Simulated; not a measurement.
# C3H6BBr: one molecule under many settings, part 2 of 2

Gaussian basis; the settings change from run to run. Earlier steps stand in the parts before.

### Step 7. wPBEh/def2-TZVPP

The input, in.yaml:

```yaml
crystal:
  periodic: [false, false, false]
  atoms:
    - {symbol: B, position_ang: [-0.919515, 0.143661, -0.248527]}
    - {symbol: C, position_ang: [-0.024594, -0.002471, 1.267553]}
    - {symbol: C, position_ang: [0.780822, 0.187006, 0.132250]}
    - {symbol: C, position_ang: [0.501283, -0.573651, -1.015230]}
    - {symbol: Br, position_ang: [1.654978, 1.852419, -0.083088]}
    - {symbol: H, position_ang: [-1.267010, 1.226313, -0.599478]}
    - {symbol: H, position_ang: [-1.676920, -0.775124, -0.193201]}
    - {symbol: H, position_ang: [-0.207147, -1.013181, 1.610463]}
    - {symbol: H, position_ang: [-0.034236, 0.769762, 2.023686]}
    - {symbol: H, position_ang: [0.373181, -1.643589, -0.909079]}
    - {symbol: H, position_ang: [0.884559, -0.228245, -1.964949]}
basis:
  gaussian: {orbitals: def2-TZVPP}
hamiltonian: {xc: {name: wPBEh}}
output: {forces: true}
```

Started as:

```sh
$ dft run in.yaml --threads 4 --pin off --events-out ev --progress --plain --max-ram 10444MiB
```

The log of the run, cut to the lines that bear on the results:

```text
Functional definition: wPBEh
  name "wPBEh"
  cite "Heyd, Scuseria & Ernzerhof, J. Chem. Phys. 118, 8207 (2003) doi:10.1063/1.1564060"
  cite "Krukau, Vydrov, Izmaylov & Scuseria, J. Chem. Phys. 125, 224106 (2006) doi:10.1063/1.2404663"
  cite "Heyd & Scuseria, J. Chem. Phys. 120, 7274 (2004) doi:10.1063/1.1668634"
  cite "Ernzerhof & Perdew, J. Chem. Phys. 109, 3313 (1998) doi:10.1063/1.476928"
  cite "Perdew, Burke & Ernzerhof, Phys. Rev. Lett. 77, 3865 (1996) doi:10.1103/PhysRevLett.77.3865"
  parent pbe
[...]
1476 factors; their error is unknown
114 factors; integrals over basis functions are off by at most 3.2e-7 eV
[...]
mean field -73918.41493937 eV, -2716.4516453207 hartree, gradient 6.5e-6 eV, S^2 0.000000; 0 other end points of the search recorded, 0 dependent functions left out
[...]
Atom 1 at    -0.024594    -0.002471     1.267553 Å, force     0.003275    -0.011616     0.042837 eV/Å
Atom 2 at     0.780822     0.187006     0.132250 Å, force    -0.031923    -0.035060     0.001416 eV/Å
Atom 3 at     0.501283    -0.573651    -1.015230 Å, force     0.019414    -0.029213    -0.027360 eV/Å
Atom 4 at     1.654978     1.852419    -0.083088 Å, force     0.038494     0.052936    -0.004380 eV/Å
Atom 5 at    -1.267010     1.226313    -0.599478 Å, force     0.005003    -0.024962     0.007411 eV/Å
Atom 6 at    -1.676920    -0.775124    -0.193201 Å, force     0.011012     0.020288    -0.002513 eV/Å
Atom 7 at    -0.207147    -1.013181     1.610463 Å, force     0.004140     0.033675    -0.006626 eV/Å
Atom 8 at    -0.034236     0.769762     2.023686 Å, force     0.000110    -0.026249    -0.020693 eV/Å
Atom 9 at     0.373181    -1.643589    -0.909079 Å, force     0.004516     0.033315    -0.008147 eV/Å
Atom 10 at     0.884559    -0.228245    -1.964949 Å, force    -0.011143    -0.013997     0.028204 eV/Å
Dipole moment:     0.192989    -0.256645     0.108636 e Å
```

Run time: 6.5 s. Hardware: 4 threads of Arm Neoverse V1, shared host; peak memory 0.86 GiB.

Largest force 0.066 eV/Å, dipole 1.63 D.

### Step 8. PBE0/6-31G*

Options: D4 dispersion.

Edit in.yaml of step 7 so:

```diff
@@ -15,4 +15,3 @@
 basis:
-  gaussian: {orbitals: def2-TZVPP}
-hamiltonian: {xc: {name: wPBEh}}
-output: {forces: true}
+  gaussian: {orbitals: "6-31G*"}
+hamiltonian: {xc: {name: PBE0}, dispersion: d4}
```

Same command.

The log of the run:

```text
Functional definition: PBE0
  name "PBE0"
  cite "Adamo & Barone, J. Chem. Phys. 110, 6158 (1999) doi:10.1063/1.478522"
  cite "Perdew, Burke & Ernzerhof, Phys. Rev. Lett. 77, 3865 (1996) doi:10.1103/PhysRevLett.77.3865"
  parent pbe
  parameter a = 0.25
  parameter kappa = 0.804
  parameter beta = 0.06672455060314922
  exchange = (1 - a)*pbe_x(kappa = kappa, mu = beta*pi^2/3) + a*exact_x
  correlation = pbe_c(beta = beta)
1096 factors; integrals over basis functions are off by at most 9.2e-4 eV
mean field evaluation 1: about -73904.7964 eV, gradient 4.0e1 eV
mean field evaluation 2: about -73903.4993 eV, gradient 4.6e1 eV
mean field evaluation 4: about -73908.7639 eV, gradient 2.5e0 eV
mean field evaluation 8: about -73908.9653 eV, gradient 1.7e-1 eV
mean field evaluation 16: about -73908.9654 eV, gradient 1.6e-4 eV
mean field -73908.96540124 eV, -2716.1043811997 hartree, gradient 4.7e-5 eV, S^2 0.000000; 0 other end points of the search recorded, 0 dependent functions left out
reference -73908.96542170 eV, -2716.1043819514 hartree; 32, 32 occupied and 75, 75 virtual orbitals, 1096 factors
Total energy: -73909.17797902 eV, -2716.1121932889 hartree
```

Run time: 1.5 s. Hardware: 4 threads of Arm Neoverse V1, shared host.

### Step 9. rPW86-PBE/cc-pVTZ-DK

Set apart from the defaults: D3(BJ) with three-body dispersion.

Edit in.yaml of step 8 so:

```diff
@@ -15,3 +15,3 @@
 basis:
-  gaussian: {orbitals: "6-31G*"}
-hamiltonian: {xc: {name: PBE0}, dispersion: d4}
+  gaussian: {orbitals: cc-pVTZ-DK}
+hamiltonian: {xc: {name: rPW86-PBE}, dispersion: d3bjatm}
```

Same command.

The log of the run:

```text
Functional definition: rPW86-PBE
  name "rPW86-PBE"
  cite "Murray, Lee & Langreth, J. Chem. Theory Comput. 5, 2754 (2009) doi:10.1021/ct900365q"
  cite "Perdew, Burke & Ernzerhof, Phys. Rev. Lett. 77, 3865 (1996) doi:10.1103/PhysRevLett.77.3865"
  parent pbe
  exchange = rpw86_x
  correlation = pbe_c
1445 factors; their error is unknown
mean field evaluation 1: about -74819.9242 eV, gradient 9.5e1 eV
mean field evaluation 2: about -74690.9925 eV, gradient 2.1e2 eV
mean field evaluation 4: about -74841.9055 eV, gradient 1.7e1 eV
mean field evaluation 8: about -74842.7659 eV, gradient 9.2e-2 eV
mean field evaluation 16: about -74842.7401 eV, gradient 3.6e-4 eV
mean field -74842.74014488 eV, -2750.4199700929 hartree, gradient 5.3e-5 eV, S^2 0.000000; 0 other end points of the search recorded, 0 dependent functions left out
reference -74842.74025372 eV, -2750.4199740927 hartree; 32, 32 occupied and 215, 215 virtual orbitals, 1445 factors
Total energy: -74843.00640976 eV, -2750.4297551468 hartree
Relativity: scalar
```

Run time: 6 s. Hardware: 4 threads of Arm Neoverse V1, shared host.

### Step 10. revPBE0/def2-TZVPP

This run has charge -1, multiplicity 2, atoms shaken by 0.08 Å.

The input, in.yaml:

```yaml
crystal:
  periodic: [false, false, false]
  atoms:
    - {symbol: B, position_ang: [-0.898136, 0.240564, -0.249590]}
    - {symbol: C, position_ang: [0.064791, 0.010058, 1.251956]}
    - {symbol: C, position_ang: [0.899127, 0.177507, 0.203660]}
    - {symbol: C, position_ang: [0.624005, -0.660001, -1.050356]}
    - {symbol: Br, position_ang: [1.668584, 1.793137, 0.108925]}
    - {symbol: H, position_ang: [-1.272323, 1.247199, -0.595580]}
    - {symbol: H, position_ang: [-1.648006, -0.872956, -0.215609]}
    - {symbol: H, position_ang: [-0.253569, -0.869105, 1.591407]}
    - {symbol: H, position_ang: [-0.146663, 0.800654, 2.047305]}
    - {symbol: H, position_ang: [0.401227, -1.722152, -0.892696]}
    - {symbol: H, position_ang: [1.021799, -0.265353, -1.963080]}
basis:
  gaussian: {orbitals: def2-TZVPP}
total_charge: -1
magnetization: {spin_polarized: true, initial_magnetization: 1}
hamiltonian: {xc: {name: revPBE0}}
output: {forces: true}
```

The command is unchanged.

The log of the run, cut to the lines that bear on the results:

```text
Functional definition: revPBE0
  name "revPBE0"
  cite "Zhang & Yang, Phys. Rev. Lett. 80, 890 (1998) doi:10.1103/PhysRevLett.80.890"
  cite "Adamo & Barone, J. Chem. Phys. 110, 6158 (1999) doi:10.1063/1.478522"
  cite "Perdew, Burke & Ernzerhof, Phys. Rev. Lett. 77, 3865 (1996) doi:10.1103/PhysRevLett.77.3865"
[...]
1476 factors; their error is unknown
[...]
mean field -73923.24398894 eV, -2716.6291096192 hartree, gradient 1.4e-5 eV, S^2 0.758014; 2 other end points of the search recorded, 0 dependent functions left out
[...]
reference -73923.24403152 eV, -2716.6291111839 hartree; 33, 32 occupied and 223, 224 virtual orbitals, 1476 factors
Total energy: -73923.24403152 eV, -2716.6291111839 hartree
Atom 0 at    -0.898136     0.240564    -0.249590 Å, force     1.317396    -5.319300     1.169045 eV/Å
Atom 1 at     0.064791     0.010058     1.251956 Å, force    -4.205165     4.356307     2.390305 eV/Å
Atom 2 at     0.899127     0.177507     0.203660 Å, force     1.994471    -2.307089    -3.814974 eV/Å
Atom 3 at     0.624005    -0.660001    -1.050356 Å, force    -1.624631     2.173423     2.087782 eV/Å
Atom 4 at     1.668584     1.793137     0.108925 Å, force     2.027360     2.585202    -0.524663 eV/Å
Atom 5 at    -1.272323     1.247199    -0.595580 Å, force    -0.425482     1.732481    -0.579780 eV/Å
Atom 6 at    -1.648006    -0.872956    -0.215609 Å, force     0.151891     1.593059    -0.199819 eV/Å
Atom 7 at    -0.253569    -0.869105     1.591407 Å, force    -0.695796    -4.057691     1.409906 eV/Å
Atom 8 at    -0.146663     0.800654     2.047305 Å, force     0.711169    -0.775268    -1.234499 eV/Å
Atom 9 at     0.401227    -1.722152    -0.892696 Å, force     0.553982     0.235366    -0.255205 eV/Å
Atom 10 at     1.021799    -0.265353    -1.963080 Å, force     0.194806    -0.216490    -0.448097 eV/Å
Dipole moment:     0.823349     0.622916     0.162302 e Å
```

It took 13 s on 4 threads of Arm Neoverse V1, shared host; peak memory 0.98 GiB.

Largest force 6.510 eV/Å, ⟨S²⟩ 0.758.

### Step 11. All runs side by side

| level | charge | multiplicity | geometry | functions | energy (eV) | time |
| --- | --- | --- | --- | --- | --- | --- |
| r2SCANh/ANO-RCC-VTZP | 0 | 1 | relaxed | 247 | -74804.116 | 12 s |
| wB97M-V/cc-pVTZ | 0 | 1 | scaled | 247 | -73926.229 | 79 s |
| wPBEh/x2c-TZVPPall | -1 | 2 | relaxed | 256 | -74793.550 | 16 s |
| wB97X/STO-3G | 0 | 1 | relaxed | 44 | -73118.757 | 1.4 s |
| B2GP-PLYP/aug-pcseg-2 | 0 | 1 | shaken | 381 | -73901.926 | 15 s |
| wPBEh/def2-TZVPP | 0 | 1 | relaxed | 256 | -73918.415 | 6.5 s |
| PBE0/6-31G* | 0 | 1 | relaxed | 107 | -73909.178 | 1.5 s |
| rPW86-PBE/cc-pVTZ-DK | 0 | 1 | relaxed | 247 | -74843.006 | 6 s |
| revPBE0/def2-TZVPP | -1 | 2 | shaken | 256 | -73923.244 | 13 s |

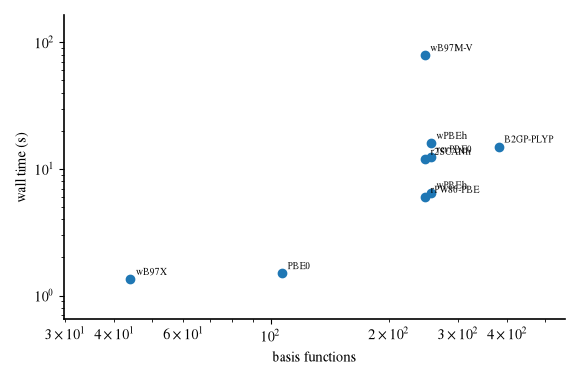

Wall time against the number of basis functions (shared host).

### Step 12. What came out

The summary covers parts 1 to 2.

```
                                         quantity                  value
                                             runs                      9
                                         quickest    wB97X/STO-3G, 1.4 s
                                          slowest  wB97M-V/cc-pVTZ, 79 s
spread of total energies, same state and geometry              1724.2 eV
```

What this shows: wB97M-V/cc-pVTZ took 59 times as long as wB97X/STO-3G. The jobs differ in tasks and options as well as level. The totals spread over 1724 eV; they can't be compared across methods or bases. Some of these runs are scalar-relativistic and others not, which shifts the totals of all-electron atoms past neon by eV; core potentials, where a basis has them, take the core out of the total altogether. At the PBE0-D4/def2-TZVP geometry and in the same state, runs without warnings or point charges leave forces up to 0.07 eV/Å (wPBEh/def2-TZVPP), against 2.2 eV/Å where the atoms were moved.
